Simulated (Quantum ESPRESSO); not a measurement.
## TePb (Fm-3m): potentials for phonons

Wanted: the same phonon run on TePb (Fm-3m) at several levels.

Calculated with Quantum ESPRESSO 7.5; DFT LDA, scalar-relativistic, plane waves, GBRV ultrasoft pseudopotentials.

**What experiment says.**

“Correlated local dipoles in PbTe” (2017, arxiv:1709.02863) reports for PbTe, rocksalt, by single-crystal x-ray diffraction (melt-grown single-crystal fragment, about 42 um across, 125 K): lattice constant a (cubic lattice constant a at 125 K) 6.4397 ± 0.0001 Å.

For PbTe, rock salt (bulk crystal, 5 K), “Lattice Properties of PbX (X = S, Se, Te): Experimental Studies and ab initio Calculations Including Spin-Orbit Effects” (2008, arxiv:0808.3152) quotes earlier work: infrared mode (TO at Gamma) 18 cm⁻¹ [soft, strongly anharmonic mode near a ferroelectric instability].

**1. The structure**

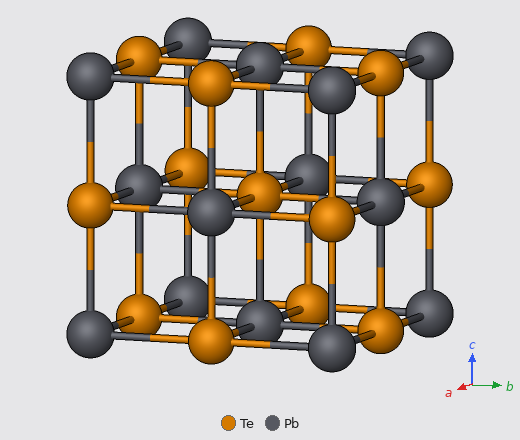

The cell as given, slightly off an axis (tellurium orange, lead dark grey). This picture shows the conventional cell, with its axes. Some periodic images of atoms are drawn too.

Structure file:

```cif
data_structure
_symmetry_space_group_name_H-M 'Fm-3m'
_symmetry_Int_Tables_number 225
_cell_length_a 6.4620
_cell_length_b 6.4620
_cell_length_c 6.4620
_cell_angle_alpha 90.000
_cell_angle_beta 90.000
_cell_angle_gamma 90.000
_cell_volume 269.84
loop_
_atom_site_label
_atom_site_type_symbol
_atom_site_symmetry_multiplicity
_atom_site_Wyckoff_symbol
_atom_site_fract_x
_atom_site_fract_y
_atom_site_fract_z
_atom_site_occupancy
Te1 Te 4 b 0.50000 0.00000 0.00000 1
Pb1 Pb 4 a 0.00000 0.00000 0.00000 1
```

**2. A first look**

Before anything dear is run, a loose run with smearing shows whether this is a metal and how far the cell is from rest.

probe.in

```
&control
   calculation = 'scf'
   prefix = 'x'
   outdir = './tmp'
   pseudo_dir = './pseudo'
   tprnfor = .true.
   tstress = .true.
   verbosity = 'high'
/
&system
   ibrav = 0
   nat = 2
   ntyp = 2
   ecutwfc = 40.0
   ecutrho = 240.0
   occupations = 'smearing'
   smearing = 'gaussian'
   degauss = 0.01
/
&electrons
   conv_thr = 1.0d-07
   mixing_beta = 0.7
   electron_maxstep = 100
/
ATOMIC_SPECIES
 Te    127.6000  Te.upf
 Pb    207.2000  Pb.upf
CELL_PARAMETERS angstrom
     0.000000000    3.231000000    3.231000000
     3.231000000    0.000000000    3.231000000
     3.231000000    3.231000000    0.000000000
ATOMIC_POSITIONS crystal
 Te     0.500000000   0.500000000   0.500000000
 Pb     0.000000000   0.000000000   0.000000000
K_POINTS automatic
 6 6 6 0 0 0
```

On the command line:

```bash
> OMP_NUM_THREADS=1 mpirun -n 4 pw.x -nk 4 -in probe.in > probe.out
```

The program printed:

```text
[banners, grids, parts of the stress and lines that vanish by symmetry left out]
Program PWSCF v.7.5
     Message from routine setup:
     using ibrav=0 with symmetry is DISCOURAGED, use correct ibrav instead
[...]
kinetic-energy cutoff     =      40.0000  Ry
     charge density cutoff     =     240.0000  Ry
     scf convergence threshold =      1.0E-07
[...]
Exchange-correlation= SLA  PZ   NOGX NOGC
                           (   1   1   0   0   0   0   0)
[...]
48 Sym. Ops., with inversion, found
[...]
(     0          1          0      )
                  (     0          0          1      )
[...]
( -0.0000000  1.0000000  0.0000000 )
                  ( -0.0000000  0.0000000  1.0000000 )
[...]
(     1          0         -1      )
                  (     0          0         -1      )
[...]
(  0.0000000 -1.0000000 -0.0000000 )
[...]
(    -1          1          0      )
                  (     0          1         -1      )
[...]
( -1.0000000  0.0000000 -0.0000000 )
                  ( -0.0000000  1.0000000 -0.0000000 )
[...]
number of k points=    16  Gaussian smearing, width (Ry)=  0.0100
[...]
End of self-consistent calculation
[...]
the Fermi energy is     7.4217 ev
!    total energy              =    -190.62287039 Ry
[...]
convergence has been achieved in   7 iterations
[...]
atom    1 type  1   force =     0.00000000    0.00000000   -0.00000000
     atom    2 type  2   force =     0.00000000    0.00000000   -0.00000000
[...]
Total force =     0.000000     Total SCF correction =     0.000000
[...]
total   stress  (Ry/bohr**3)                   (kbar)     P=      -18.35
[...]
XML data file, charge density, pseudopotentials, collected wavefunctions

   JOB DONE.
```

Run time: 3.6 s. Hardware: 4 MPI ranks of Arm Neoverse V1, shared host; 14 s of CPU time.

This step gave:

```yaml
volume_per_atom: 33.73 Å³
pressure: -1.835 GPa
gap_on_the_k_mesh: 0.6234 eV
```

A gap of 0.62 eV opens on this mesh, so the crystal is taken as an insulator; the start stands at -1.8 GPa.

**3. Relaxing the cell and atoms**

The relaxation runs at a cutoff a fifth above that of the response, since stress converges more slowly with the basis than frequencies do. Forces and stress are brought to rest with tight thresholds.

relax.in

```
&control
   calculation = 'vc-relax'
   prefix = 'x'
   outdir = './tmp'
   pseudo_dir = './pseudo'
   tprnfor = .true.
   tstress = .true.
   forc_conv_thr = 2.0d-05
   etot_conv_thr = 1.0d-07
   nstep = 40
/
&system
   ibrav = 0
   nat = 2
   ntyp = 2
   ecutwfc = 48
   ecutrho = 288.0
   occupations = 'fixed'
   nbnd = 12
/
&electrons
   conv_thr = 1.0d-11
   mixing_beta = 0.7
   electron_maxstep = 100
/
&ions
/
&cell
   press_conv_thr = 0.2
/
ATOMIC_SPECIES
 Te    127.6000  Te.upf
 Pb    207.2000  Pb.upf
CELL_PARAMETERS angstrom
     0.000000000    3.231000000    3.231000000
     3.231000000    0.000000000    3.231000000
     3.231000000    3.231000000    0.000000000
ATOMIC_POSITIONS crystal
 Te     0.500000000   0.500000000   0.500000000
 Pb     0.000000000   0.000000000   0.000000000
K_POINTS automatic
 6 6 6 0 0 0
```

On the command line:

```bash
> OMP_NUM_THREADS=1 mpirun -n 4 pw.x -nk 4 -in relax.in > relax.out
```

The program printed:

```text
[banners, grids, parts of the stress and lines that vanish by symmetry left out]
[banner, memory and clock lines left out]
Program PWSCF v.7.5

[...]
kinetic-energy cutoff     =      48.0000  Ry
     charge density cutoff     =     288.0000  Ry
     scf convergence threshold =      1.0E-11
[...]
energy convergence thresh.=      1.0E-07
     force convergence thresh. =      2.0E-05
     press convergence thresh. =      2.0E-01
     Exchange-correlation= SLA  PZ   NOGX NOGC
                           (   1   1   0   0   0   0   0)
[...]
48 Sym. Ops., with inversion, found
[...]
number of k points=    16
[...]
c_bands:  3 eigenvalues not converged
     c_bands:  1 eigenvalues not converged
     c_bands:  2 eigenvalues not converged
[...]
End of self-consistent calculation
[...]
highest occupied, lowest unoccupied level (ev):     7.1101    7.7335
!    total energy              =    -190.62317659 Ry
[...]
convergence has been achieved in  18 iterations
[...]
atom    1 type  1   force =     0.00000000    0.00000000   -0.00000000
     atom    2 type  2   force =     0.00000000    0.00000000   -0.00000000
     Total force =     0.000000     Total SCF correction =     0.000000
[...]
total   stress  (Ry/bohr**3)                   (kbar)     P=      -18.67
[...]
number of bfgs steps    =   0
[...]
CELL_PARAMETERS (angstrom)
[...]
ATOMIC_POSITIONS (crystal)
Te               0.5000000000        0.5000000000        0.5000000000
Pb              -0.0000000000       -0.0000000000        0.0000000000
[...]
New effective cutoffs (rho, wfc):  288.55   48.28
[...]
End of self-consistent calculation
[...]
highest occupied, lowest unoccupied level (ev):     7.2538    7.8567
!    total energy              =    -190.62366083 Ry
[...]
convergence has been achieved in  11 iterations
[...]
atom    1 type  1   force =     0.00000000   -0.00000000    0.00000000
     atom    2 type  2   force =     0.00000000    0.00000000    0.00000000
     Total force =     0.000000     Total SCF correction =     0.000000
[...]
total   stress  (Ry/bohr**3)                   (kbar)     P=      -14.67
[...]
number of bfgs steps    =   1
[...]
CELL_PARAMETERS (angstrom)
[...]
ATOMIC_POSITIONS (crystal)
Te               0.5000000000        0.5000000000        0.5000000000
Pb              -0.0000000000       -0.0000000000        0.0000000000
[...]
New effective cutoffs (rho, wfc):  291.32   48.74
[...]
End of self-consistent calculation
[...]
highest occupied, lowest unoccupied level (ev):     7.4735    8.0443
!    total energy              =    -190.62416245 Ry
[...]
convergence has been achieved in  12 iterations
[...]
atom    1 type  1   force =     0.00000000    0.00000000    0.00000000
     atom    2 type  2   force =    -0.00000000    0.00000000    0.00000000
     Total force =     0.000000     Total SCF correction =     0.000000
[...]
total   stress  (Ry/bohr**3)                   (kbar)     P=       -8.29
[...]
number of bfgs steps    =   2
[...]
CELL_PARAMETERS (angstrom)
[...]
ATOMIC_POSITIONS (crystal)
[...]
New effective cutoffs (rho, wfc):  294.91   49.34
[...]
End of self-consistent calculation
[...]
highest occupied, lowest unoccupied level (ev):     7.7602    8.2878
!    total energy              =    -190.62437086 Ry
[...]
convergence has been achieved in  13 iterations
[...]
atom    1 type  1   force =    -0.00000000    0.00000000    0.00000000
     atom    2 type  2   force =     0.00000000   -0.00000000   -0.00000000
     Total force =     0.000000     Total SCF correction =     0.000000
[...]
total   stress  (Ry/bohr**3)                   (kbar)     P=        0.52
[...]
number of bfgs steps    =   3
[...]
CELL_PARAMETERS (angstrom)
[...]
ATOMIC_POSITIONS (crystal)
[...]
New effective cutoffs (rho, wfc):  294.70   49.31
[...]
End of self-consistent calculation
[...]
highest occupied, lowest unoccupied level (ev):     7.7433    8.2735
!    total energy              =    -190.62437166 Ry
[...]
convergence has been achieved in  26 iterations
[...]
atom    1 type  1   force =     0.00000000    0.00000000   -0.00000000
     atom    2 type  2   force =     0.00000000    0.00000000   -0.00000000
     Total force =     0.000000     Total SCF correction =     0.000000
[...]
total   stress  (Ry/bohr**3)                   (kbar)     P=       -0.02
[...]
number of bfgs steps    =   4
[...]
small trust_radius: resetting bfgs history
[...]
CELL_PARAMETERS (angstrom)
[...]
ATOMIC_POSITIONS (crystal)
[...]
New effective cutoffs (rho, wfc):  294.70   49.31
[...]
End of self-consistent calculation
[...]
highest occupied, lowest unoccupied level (ev):     7.7435    8.2736
!    total energy              =    -190.62437166 Ry
[...]
convergence has been achieved in   3 iterations
[...]
atom    1 type  1   force =    -0.00000000    0.00000000    0.00000000
     atom    2 type  2   force =     0.00000000   -0.00000000   -0.00000000
     Total force =     0.000000     Total SCF correction =     0.000000
[...]
total   stress  (Ry/bohr**3)                   (kbar)     P=       -0.01
[...]
bfgs converged in   6 scf cycles and   5 bfgs steps
[...]
End of BFGS Geometry Optimization
     Final enthalpy           =    -190.6243716575 Ry
     File ./tmp/x.bfgs deleted, as requested
[...]
CELL_PARAMETERS (angstrom)
[...]
ATOMIC_POSITIONS (crystal)
Te               0.5000000000        0.5000000000        0.5000000000
Pb              -0.0000000000       -0.0000000000        0.0000000000
[...]
Final scf calculation at the relaxed structure.
[...]
kinetic-energy cutoff     =      48.0000  Ry
     charge density cutoff     =     288.0000  Ry
     scf convergence threshold =      1.0E-13
[...]
press convergence thresh. =      2.0E-01
     Exchange-correlation= SLA  PZ   NOGX NOGC
                           (   1   1   0   0   0   0   0)
[...]
48 Sym. Ops., with inversion, found
[...]
number of k points=    16
[...]
c_bands:  2 eigenvalues not converged
     c_bands:  1 eigenvalues not converged
     c_bands:  2 eigenvalues not converged
[...]
End of self-consistent calculation
[...]
highest occupied, lowest unoccupied level (ev):     7.7435    8.2736
!    total energy              =    -190.62432927 Ry
[...]
convergence has been achieved in  17 iterations
[...]
atom    1 type  1   force =     0.00000000    0.00000000    0.00000000
     atom    2 type  2   force =     0.00000000   -0.00000000   -0.00000000
     Total force =     0.000000     Total SCF correction =     0.000000
[...]
total   stress  (Ry/bohr**3)                   (kbar)     P=       -0.09
[...]
XML data file, charge density, pseudopotentials, collected wavefunctions
```

It took 38 s on 4 MPI ranks; 2.5 min of CPU time.

Relaxation path:

```
step  energy less that of the first step (eV)  largest force (eV/Å)  pressure (GPa)  volume (Å³)
   1                                   0.0000                0.0000           -1.87        67.46
   2                                  -0.0066                0.0000           -1.47        66.82
   3                                  -0.0134                0.0000           -0.83        65.87
   4                                  -0.0162                0.0000            0.05        64.67
   5                                  -0.0163                0.0000            0.00        64.74
   6                                  -0.0163                0.0000            0.00        64.74
   7                                  -0.0157                0.0000           -0.01        64.74
```

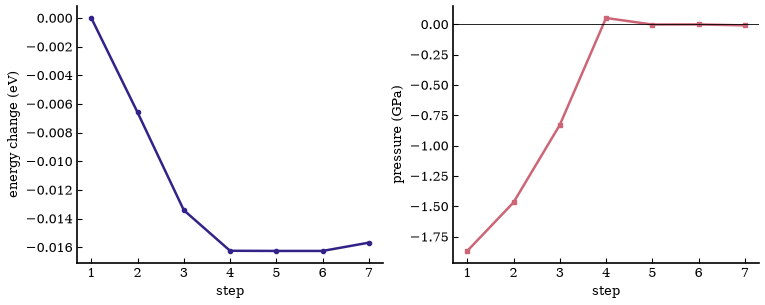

Energy and pressure along the relaxation.

```csv
"conventional cell, symmetrised",before,after,change
a (Å),6.462,6.374,-1.4 %
b (Å),6.462,6.374,-1.4 %
c (Å),6.462,6.374,-1.4 %
volume (Å³/atom),33.73,32.37,-4.0 %
```

Final coordinates:

```
Te Pb
1.0
     0.00000    3.18694    3.18694
     3.18694    0.00000    3.18694
     3.18694    3.18694    0.00000
Te Pb
1 1
Direct
  0.50000 0.50000 0.50000
  0.00000 0.00000 0.00000
```

The last row of the table of steps is pw.x's closing run on a basis chosen anew for the final cell, so its energy can jump.

Numbers from this step:

```
volume per atom   : 32.37 Å³
pressure          : -0.009 GPa
gap on the k-mesh : 0.5301 eV
```

The volume changes by -4.0 % from the cell with which this run began.

**4. Self-consistent run for the response**

Perturbation theory inherits every error of the wavefunctions, so the threshold is set near the limit of the arithmetic. With a gap, occupations are fixed, which also allows the response to an electric field.

scf.in

```
&control
   calculation = 'scf'
   prefix = 'x'
   outdir = './tmp'
   pseudo_dir = './pseudo'
   tprnfor = .true.
   tstress = .true.
/
&system
   ibrav = 0
   nat = 2
   ntyp = 2
   ecutwfc = 40.0
   ecutrho = 240.0
   occupations = 'fixed'
   nbnd = 12
/
&electrons
   conv_thr = 1.0d-12
   mixing_beta = 0.7
   electron_maxstep = 100
/
ATOMIC_SPECIES
 Te    127.6000  Te.upf
 Pb    207.2000  Pb.upf
CELL_PARAMETERS angstrom
     0.000000000    3.186938433    3.186938433
     3.186938433    0.000000000    3.186938433
     3.186938433    3.186938433    0.000000000
ATOMIC_POSITIONS crystal
 Te     0.500000000   0.500000000   0.500000000
 Pb     0.000000000   0.000000000   0.000000000
K_POINTS automatic
 6 6 6 0 0 0
```

On the command line:

```bash
> OMP_NUM_THREADS=1 mpirun -n 4 pw.x -nk 4 -in scf.in > scf.out
```

The program printed:

```text
[banners, grids, parts of the stress and lines that vanish by symmetry left out]
[banner, memory and clock lines left out]
Program PWSCF v.7.5

[...]
kinetic-energy cutoff     =      40.0000  Ry
     charge density cutoff     =     240.0000  Ry
     scf convergence threshold =      1.0E-12
[...]
Exchange-correlation= SLA  PZ   NOGX NOGC
                           (   1   1   0   0   0   0   0)
[...]
48 Sym. Ops., with inversion, found
[...]
number of k points=    16
[...]
c_bands:  1 eigenvalues not converged
     c_bands:  3 eigenvalues not converged
     c_bands:  2 eigenvalues not converged
[...]
End of self-consistent calculation
[...]
highest occupied, lowest unoccupied level (ev):     7.7435    8.2736
!    total energy              =    -190.62402482 Ry
[...]
convergence has been achieved in  16 iterations
[...]
atom    1 type  1   force =     0.00000000   -0.00000000    0.00000000
     atom    2 type  2   force =    -0.00000000    0.00000000   -0.00000000
     Total force =     0.000000     Total SCF correction =     0.000000
[...]
total   stress  (Ry/bohr**3)                   (kbar)     P=        0.20
[...]
XML data file, charge density, pseudopotentials, collected wavefunctions
```

Elapsed: 6.8 s, on 4 MPI ranks.

This step gave:

```
pressure : 0.02 GPa
```

The cell stands at 0.02 GPa, close enough for phonons.

(Part 1 of 3 ends here.)

[Host names and launcher messages were left out of these logs when they were recorded.]

[Logs are printed without paths, hosts, clocks, repeated set-up lines and the standing remarks that a program may print on its own settings, such as how far it seeks lower states.]

[Hosts, paths, dates, database ids (printed as entryN), source tags and the programs' standing remarks are cut or masked in the printed files.]
